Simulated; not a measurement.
Geometry relaxation, with input and output: ZrO2 (part 1 of 2)

System: ZrO2 (Pca2₁, 12 atoms in the cell).
Method: DFT, PBE, plane-wave PAW, default files, scalar-relativistic, frozen cores, no spin polarisation.

Its volume is 0.94 times that of the source entry. It belongs to a series of runs on one base structure; here: volume scaled by 0.94, ions relaxed.

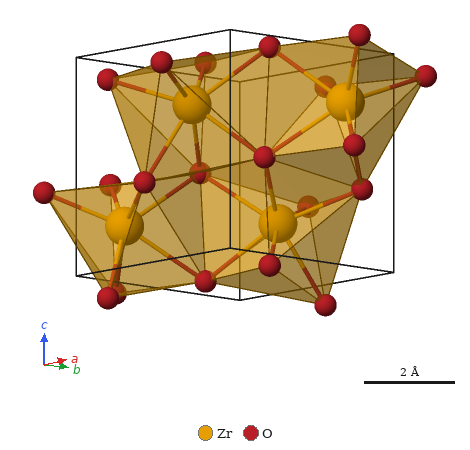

*The structure as given in the input (polyhedral view of the cell of the calculation, seen at an oblique angle; polyhedra are completed across the faces of the cell).*

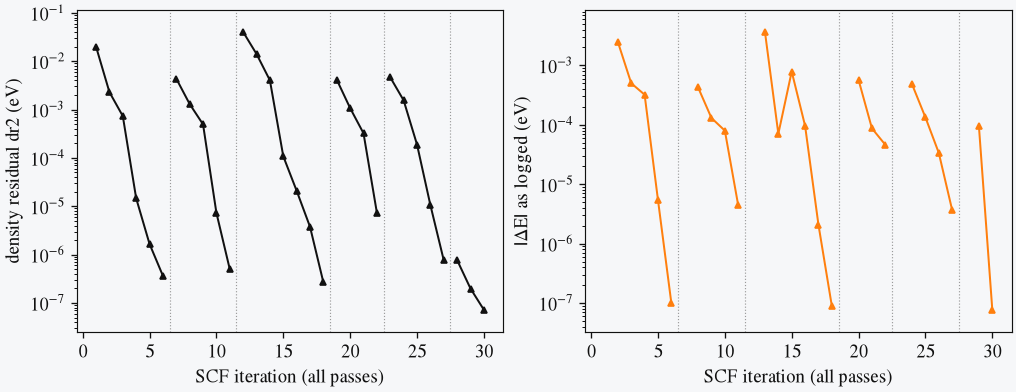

*Convergence of the self-consistent field: density residual dr2 and size of the energy change against the SCF iteration. The dotted lines part the SCF passes of the relaxation: geometry steps, rejected trials and re-solves on a re-selected basis.*

The 6 passes take 3 to 7 iterations each, 30 in all.

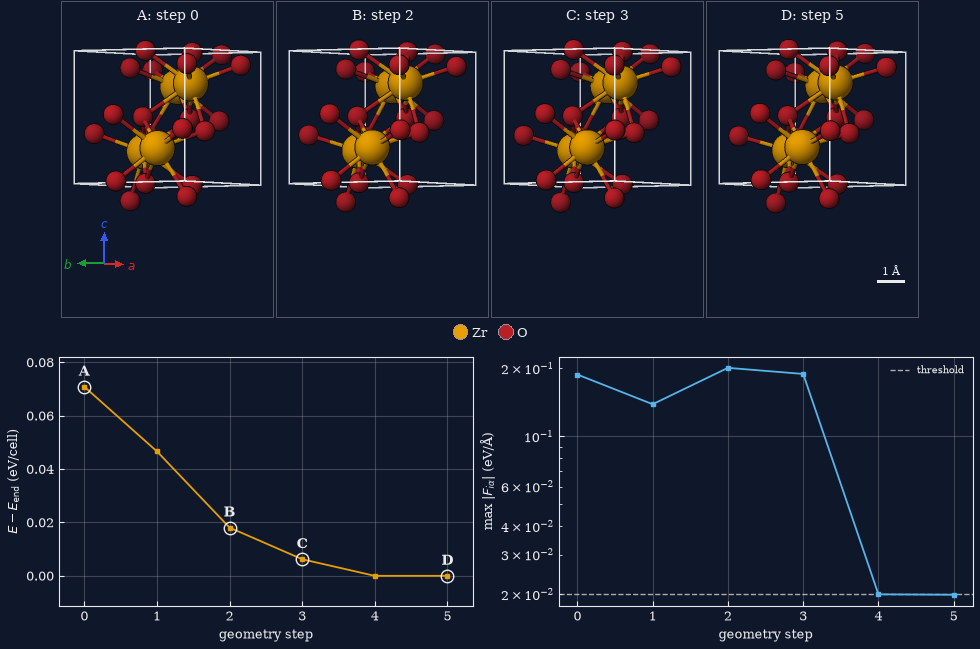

*Frames of the relaxation (ball-and-stick view of the cell of the calculation, with bonded neighbours outside it, seen at an oblique angle) above the curves, on which the letters mark them (the first geometry is step 0 here and step 1 in the log).*

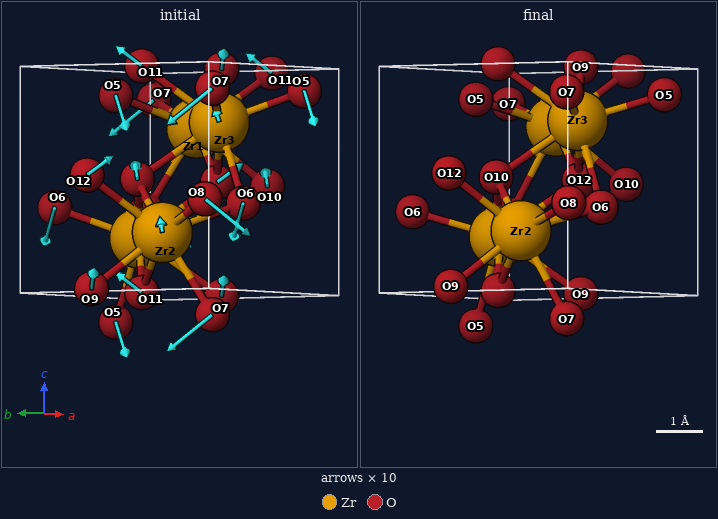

*Before (left) and after (right) the relaxation, at one scale (ball-and-stick view of the cell of the calculation, with bonded neighbours outside it, seen at an oblique angle). The teal arrows give the displacements, magnified 10 times.*

The energy falls by 70.9 meV per cell of the calculation in 5 geometry steps. Largest force component: 0.19 eV/Å at the start, 0.02 eV/Å at the end. The largest moves, 0.13 Å, are those of O5, O6, O7 and O8. Largest moves by element: O 0.13 Å, Zr 0.04 Å. The cell stays as it was. Among the contacts that change: Zr1–O8 2.119 → 2.180 Å, Zr1–O11 2.192 → 2.142 Å, Zr1–O9 2.102 → 2.148 Å, Zr1–O12 2.209 → 2.193 Å. Among the angles that change: Zr3–O5–Zr4 125.0° → 122.2°, Zr1–O11–Zr4 126.3° → 129.0°, Zr3–O11–Zr4 109.1° → 106.4°. The space group stays Pca2_1 (No. 29). (Atoms are counted from 1 in the order of the input.)

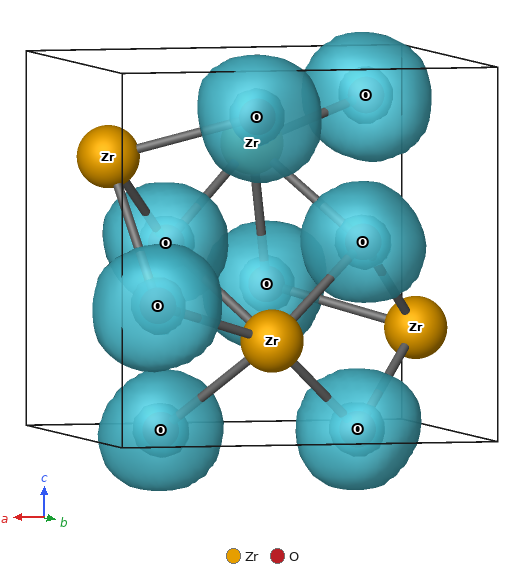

*Isosurface of the electron localisation function at 0.7 (cyan), seen at an oblique angle. Core shells and regions of very low density are left out. Sticks mark near contacts. The outline is the cell set on symmetry axes.*

Values along the shortest contacts: Zr–O (2.01 Å): the ELF peaks at about 0.85 in the valence shell of O, 0.6 Å from its nucleus, and drops to about 0.25 between the two atoms. Zr–O (2.09 Å): the ELF peaks at about 0.85 in the valence shell of O, 0.6 Å from its nucleus, and drops to about 0.20 between the two atoms. In a PAW calculation such maps are meaningful between the atoms, not at the nuclei.

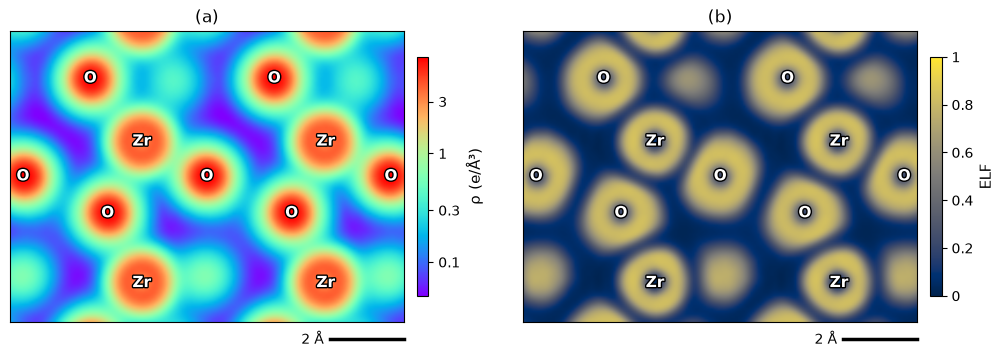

*(a) valence charge density (pseudo); (b) electron localisation function on the (101) plane of the conventional cell.*

Atoms in the plane: Zr and O. Zr–O (2.01 Å): ρ is about 0.85 e/Å³ halfway; the ELF peaks at about 0.85 in the valence shell of O, 0.6 Å from its nucleus, and drops to about 0.25 between the two atoms. Zr–O (2.09 Å): ρ is about 0.68 e/Å³ halfway; the ELF peaks at about 0.85 in the valence shell of O, 0.6 Å from its nucleus, and drops to about 0.20 between the two atoms. Zr–O (2.14 Å): ρ at the midpoint is about 0.6 e/Å³; the ELF peaks at about 0.85 in the valence shell of O, 0.6 Å from its nucleus, and drops to about 0.20 between the two atoms. Zr–O (2.19 Å): ρ is about 0.54 e/Å³ halfway; the ELF peaks at about 0.85 in the valence shell of O, 0.6 Å from its nucleus, and drops to about 0.20 between the two atoms. Away from the nuclei the density in this plane falls to 0.05 e/Å³ at its lowest. The strong features right at Zr lie inside the PAW spheres (semicore, d or f shells) and say nothing about bonding.

The input that produced these results follows, with the program's output.

**The input**
```yaml
crystal:
  lattice:
    - [5.1526229318, 0.0, 0.0]
    - [0.0, 4.964542399, 0.0]
    - [0.0, 0.0, 4.973358674]
  atoms:
    - { symbol: Zr, position: [0.968983563, 0.7329408667, 0.753532636] }
    - { symbol: Zr, position: [0.031016437, 0.2670591333, 0.253532636] }
    - { symbol: Zr, position: [0.468983563, 0.2670591333, 0.753532636] }
    - { symbol: Zr, position: [0.531016437, 0.7329408667, 0.253532636] }
    - { symbol: O, position: [0.6314859759, 0.9287071738, 0.889408611] }
    - { symbol: O, position: [0.3685140241, 0.0712928262, 0.389408611] }
    - { symbol: O, position: [0.1314859759, 0.0712928262, 0.889408611] }
    - { symbol: O, position: [0.8685140241, 0.9287071738, 0.389408611] }
    - { symbol: O, position: [0.7671667276, 0.460964758, 0.001058753] }
    - { symbol: O, position: [0.2328332724, 0.539035242, 0.501058753] }
    - { symbol: O, position: [0.2671667276, 0.539035242, 0.001058753] }
    - { symbol: O, position: [0.7328332724, 0.460964758, 0.501058753] }
kpoints:
  mp_grid: { grid: [6, 6, 6] }
scf:
  occupations: { method: fermi_dirac, width: 0.02 }
hamiltonian:
  xc: pbe
  pseudopotentials: { kind: paw, frozen_core: stored }
output:
  forces: true
  stress: true
  populations: true
  efg: { quadrupole_moments_barn: { Zr: -0.176, O: -0.02558 } }
  write_density: true
  write_potential: true
  elf: true
  volumetric_format: npy
relax:
  f_tol: 0.02
  max_steps: 60
```

Launched with:
```bash
dft run input.yaml --threads 4 --pin off --max-ram 8192MiB --backend cpu --events-out ev --progress --plain --runs-dir out
```

**Log**
```
Warning: output.stress: scf.convergence.dr2_threshold = 1e-7 eV (the SCF's general default) is looser than the 1.2e-9 eV advised for a printed stress (1e-10 eV for each atom of the cell: 12). What an SCF threshold leaves in a stress goes as its square root, and in the free energy as the threshold itself, and one threshold admits the most on a small cell: of the crystals measured, under no hybrid functional and no lock of the moments, on runs that ended without the residual-converged pass, on stresses that held no estimate of that error, the worst erred by over 100 MPa in a component at 1e-7 eV an atom and by under 5 at 1e-10. Every solve of this run answers to scf.convergence.dr2_threshold, and the tensor of one is reported: a single SCF on the reported geometry and on this run's grids (its basis.xc_grid and basis.ecutrho_ratio typed), with scf.convergence.dr2_threshold at 1.2e-9 eV or tighter, prints it and tightens no other solve. Else set scf.convergence.dr2_threshold to 1.2e-9 eV or tighter. The threshold is an SCF's pass mark: one that does not reach it within its budget of iterations ends unconverged, or closes short of it on a stop that the run arms, and scf.convergence.dr2_threshold's page says what that costs each kind of run
Zr: output.efg is read without spin–orbit coupling, which moves field gradients at and beside such atoms by some per cent and up to a factor of two; PAW files take it under magnetization.noncollinear and magnetization.spin_orbit
Engine: dft, x86_64-unknown-linux-gnu
Pseudopotentials: kind: paw
Pseudopotential: Zr, paw, valence charge 12, recommended cutoff 420 eV (normal), Zr.paw
Pseudopotential: O, paw, valence charge 6, recommended cutoff 420 eV (normal), O.paw
Functional definition: PBE
  parameter kappa = 0.804
  parameter beta = 0.06672455060314922
  exchange = pbe_x(kappa = kappa, mu = beta*pi^2/3)
  correlation = pbe_c(beta = beta)
Crystal: 12 atoms, lattice volume = 127.221 Å³
Basis set: ecut = 420 eV, 2509 PW (Γ), exchange–correlation on 72×72×72 points (8 copies of the dense FFT grid, shifted against one another)
Bands: 60, of which v1, the nominal top of the filled ones, is band 48 counted from 1 (47 counted from 0)
Symmetry: 4 space group operations
Space group: Pca21 (ITA 29), of the structure as read, at distance tolerance 5.0e-5 Å
k-points: 64 of 216 (time reversal used)
Non-local potential: Zr, projectors of the file, l = 0: 3, l = 1: 2, l = 2: 2, l = 3: 2
Non-local potential: O, projectors of the file, l = 0: 2, l = 1: 2, l = 2: 1
PAW form: soft (Blöchl's): semilocal exchange-correlation on the pseudo side does not see the compensation charge
PAW one-centre angular grid: Zr, 590 points (default); XC on 64 Gauss nodes
PAW one-centre angular grid: O, 110 points (default); XC on 64 Gauss nodes
Initial density: superposition of atomic densities (neutral atoms: chi_scale 0, normalization atom), corrected by the library's trained network
Initial wavefunctions: pseudopotential atomic-orbital guess
Functional: x = pbe(κ = 0.804, μ = 0.2195149727645171), c = pbe(β = 0.06672455060314922)
SCF iter   1: F=—  HF=-21295.073743 eV  |F-HF|=—  |Δ(HF+E_count)|=         —  Δρ=4.62e-3  dr2=1.99e-2  ethr=1.77e-3  ⟨swp⟩=5.6  Hψ=14509  notcnv=0  defer=2
preconditioner: auto → Resta (q_TF=auto, 2.603 Å⁻¹)  ε∞=4.3  [insulator: Δε(μ)=4.183 eV  Ē_g=17.094 eV  σ=0.020 eV  W_gap=1.00  n_scr=32 (ndim 8)  ℏωp=30.9 eV  f_vac=0.000  D(μ)=0.00/eV (n_scr^D=0)  ε∞_Penn≈4.3]
SCF iter   2: F=—  HF=-21295.071268 eV  |F-HF|=—  |Δ(HF+E_count)|=   2.48e-3  Δρ=2.32e-3  dr2=2.29e-3  ethr=2.07e-5  ⟨swp⟩=2.0  Hψ=7769  notcnv=0  defer=332
SCF iter   3: F=—  HF=-21295.071768 eV  |F-HF|=—  |Δ(HF+E_count)|=   5.00e-4  Δρ=1.11e-3  dr2=7.33e-4  ethr=2.39e-6  ⟨swp⟩=2.2  Hψ=5245  notcnv=0  defer=332
SCF iter   4: F=—  HF=-21295.072089 eV  |F-HF|=—  |Δ(HF+E_count)|=   3.21e-4  Δρ=1.29e-4  dr2=1.46e-5  ethr=7.64e-7  ⟨swp⟩=2.7  Hψ=6148  notcnv=0  defer=332
iter 5 did not close the SCF: its close was put off for the readings that it lacked (scf_convergence_deferred on its scf_iter line)
SCF iter   5: F=-21295.072094 eV  HF=-21295.072094 eV  |F-HF|=7.67e-7  |Δ(HF+E_count)|=   5.43e-6  Δρ=4.24e-5  dr2=1.66e-6  ethr=1.52e-8  ⟨swp⟩=2.0  Hψ=5586  notcnv=0  defer=332
SCF iter   6: F=-21295.072094 eV  HF=-21295.072095 eV  |F-HF|=1.78e-7  |Δ(HF+E_count)|=   1.00e-7  Δρ=1.98e-5  dr2=3.65e-7  ethr=1.73e-9  ⟨swp⟩=7.0  Hψ=25558  notcnv=0
SCF 1 converged in 6 iterations: F = -21295.072094 eV  dr2 = 3.65e-7
  greatest PAW one-centre occupation: 0.995 electrons in one spin orbital (limit 2), on the Zr atom at site 3 (counted from 0), in its partial waves of l = 0
relax step   1: F+E_penalty+E_count = -21295.07209437 eV  Δ(F+E_penalty+E_count) = +0.000e0 eV  max|allowed force component| = 1.879e-1 eV/Å  Δτ_max = 0.0000 Å  (6 SCF iters, dr2 threshold 1.00e-5 eV, accepted)
Initial density: handed on by an earlier stage of this run
Initial wavefunctions: those handed on with the density
iter 1 solved again at ethr=4.35e-6 eV; its pass at ethr=3.10e-3 eV (dr2=4.18e-3 eV) is discarded
SCF iter   1: F=—  HF=-21295.096696 eV  |F-HF|=—  |Δ(HF+E_count)|=         —  Δρ=2.41e-3  dr2=4.35e-3  ethr=4.35e-6  ⟨swp⟩=2.0  Hψ=11187  notcnv=0  defer=322
preconditioner: auto → Resta (q_TF=auto, 2.603 Å⁻¹)  ε∞=4.3  [insulator: Δε(μ)=4.105 eV  Ē_g=17.087 eV  σ=0.020 eV  W_gap=1.00  n_scr=32 (ndim 8)  ℏωp=30.9 eV  f_vac=0.000  D(μ)=0.00/eV (n_scr^D=0)  ε∞_Penn≈4.3]
SCF iter   2: F=—  HF=-21295.096271 eV  |F-HF|=—  |Δ(HF+E_count)|=   4.25e-4  Δρ=1.31e-3  dr2=1.30e-3  ethr=4.35e-6  ⟨swp⟩=2.2  Hψ=4534  notcnv=0  defer=322
SCF iter   3: F=—  HF=-21295.096401 eV  |F-HF|=—  |Δ(HF+E_count)|=   1.30e-4  Δρ=6.98e-4  dr2=4.94e-4  ethr=1.36e-6  ⟨swp⟩=2.0  Hψ=5303  notcnv=0  defer=322
SCF iter   4: F=—  HF=-21295.096321 eV  |F-HF|=—  |Δ(HF+E_count)|=   7.98e-5  Δρ=1.02e-4  dr2=7.30e-6  ethr=5.15e-7  ⟨swp⟩=2.0  Hψ=5310  notcnv=0  defer=322
SCF iter   5: F=-21295.096326 eV  HF=-21295.096326 eV  |F-HF|=1.22e-9  |Δ(HF+E_count)|=   4.41e-6  Δρ=2.29e-5  dr2=4.99e-7  ethr=2.30e-9  ⟨swp⟩=9.0  Hψ=26611  notcnv=0
SCF 2 converged in 5 iterations: F = -21295.096326 eV  dr2 = 4.99e-7
relax step   2: F+E_penalty+E_count = -21295.09632555 eV  Δ(F+E_penalty+E_count) = -2.423e-2 eV  max|allowed force component| = 1.389e-1 eV/Å  Δτ_max = 0.0247 Å  (5 SCF iters, dr2 threshold 2.21e-6 eV, accepted)
SCF iter   1: F=—  HF=-21295.129138 eV  |F-HF|=—  |Δ(HF+E_count)|=         —  Δρ=7.39e-3  dr2=4.01e-2  ethr=5.17e-4  ⟨swp⟩=4.0  Hψ=8518  notcnv=0  defer=310
preconditioner: auto → Resta (q_TF=auto, 2.603 Å⁻¹)  ε∞=4.3  [insulator: Δε(μ)=4.098 eV  Ē_g=17.058 eV  σ=0.020 eV  W_gap=1.00  n_scr=32 (ndim 8)  ℏωp=30.9 eV  f_vac=0.000  D(μ)=0.00/eV (n_scr^D=0)  ε∞_Penn≈4.3]
SCF iter   2: F=—  HF=-21295.125502 eV  |F-HF|=—  |Δ(HF+E_count)|=   3.64e-3  Δρ=4.18e-3  dr2=1.41e-2  ethr=4.17e-5  ⟨swp⟩=2.0  Hψ=4891  notcnv=0  defer=310
SCF iter   3: F=—  HF=-21295.125573 eV  |F-HF|=—  |Δ(HF+E_count)|=   7.07e-5  Δρ=1.97e-3  dr2=4.02e-3  ethr=1.46e-5  ⟨swp⟩=2.0  Hψ=5783  notcnv=0  defer=310
SCF iter   4: F=—  HF=-21295.124787 eV  |F-HF|=—  |Δ(HF+E_count)|=   7.86e-4  Δρ=3.96e-4  dr2=1.08e-4  ethr=4.18e-6  ⟨swp⟩=2.0  Hψ=5418  notcnv=0  defer=310
SCF iter   5: F=—  HF=-21295.124883 eV  |F-HF|=—  |Δ(HF+E_count)|=   9.62e-5  Δρ=1.54e-4  dr2=2.09e-5  ethr=1.13e-7  ⟨swp⟩=2.0  Hψ=5578  notcnv=0  defer=310
SCF iter   6: F=—  HF=-21295.124881 eV  |F-HF|=—  |Δ(HF+E_count)|=   2.08e-6  Δρ=6.46e-5  dr2=3.76e-6  ethr=2.17e-8  ⟨swp⟩=2.0  Hψ=5578  notcnv=0  defer=310
SCF iter   7: F=-21295.124881 eV  HF=-21295.124881 eV  |F-HF|=2.85e-7  |Δ(HF+E_count)|=   8.96e-8  Δρ=1.57e-5  dr2=2.66e-7  ethr=1.26e-9  ⟨swp⟩=9.0  Hψ=24458  notcnv=0
SCF 3 converged in 7 iterations: F = -21295.124881 eV  dr2 = 2.66e-7
  greatest PAW one-centre occupation: 0.995 electrons in one spin orbital (limit 2), on the Zr atom at site 1 (counted from 0), in its partial waves of l = 0
relax step   3: F+E_penalty+E_count = -21295.12488142 eV  Δ(F+E_penalty+E_count) = -2.856e-2 eV  max|allowed force component| = 2.012e-1 eV/Å  Δτ_max = 0.0886 Å  (7 SCF iters, dr2 threshold 1.21e-6 eV, accepted)
SCF iter   1: F=—  HF=-21295.137447 eV  |F-HF|=—  |Δ(HF+E_count)|=         —  Δρ=2.28e-3  dr2=4.14e-3  ethr=1.99e-5  ⟨swp⟩=4.3  Hψ=10904  notcnv=0  defer=307
preconditioner: auto → Resta (q_TF=auto, 2.603 Å⁻¹)  ε∞=4.3  [insulator: Δε(μ)=4.019 eV  Ē_g=17.056 eV  σ=0.020 eV  W_gap=1.00  n_scr=32 (ndim 8)  ℏωp=30.9 eV  f_vac=0.000  D(μ)=0.00/eV (n_scr^D=0)  ε∞_Penn≈4.3]
SCF iter   2: F=—  HF=-21295.136878 eV  |F-HF|=—  |Δ(HF+E_count)|=   5.68e-4  Δρ=1.18e-3  dr2=1.07e-3  ethr=4.31e-6  ⟨swp⟩=2.5  Hψ=6182  notcnv=0  defer=307
SCF iter   3: F=—  HF=-21295.136791 eV  |F-HF|=—  |Δ(HF+E_count)|=   8.70e-5  Δρ=5.87e-4  dr2=3.23e-4  ethr=1.12e-6  ⟨swp⟩=2.0  Hψ=5291  notcnv=0  defer=307
SCF iter   4: F=-21295.136746 eV  HF=-21295.136745 eV  |F-HF|=1.08e-6  |Δ(HF+E_count)|=   4.61e-5  Δρ=9.39e-5  dr2=7.34e-6  ethr=2.30e-8  ⟨swp⟩=8.0  Hψ=28809  notcnv=0
SCF 4 converged in 4 iterations: F = -21295.136746 eV  dr2 = 7.34e-6
relax step   4: F+E_penalty+E_count = -21295.13674646 eV  Δ(F+E_penalty+E_count) = -1.187e-2 eV  max|allowed force component| = 1.891e-1 eV/Å  Δτ_max = 0.0148 Å  (4 SCF iters, dr2 threshold 2.21e-5 eV, accepted)
```

Timing: the run behind this (12 atoms in its input) took 45 s of wall time on 4 threads of Intel Xeon Platinum 8375C (Ice Lake), with a peak memory of 0.87 GiB. The host was shared, and the program was a development build.
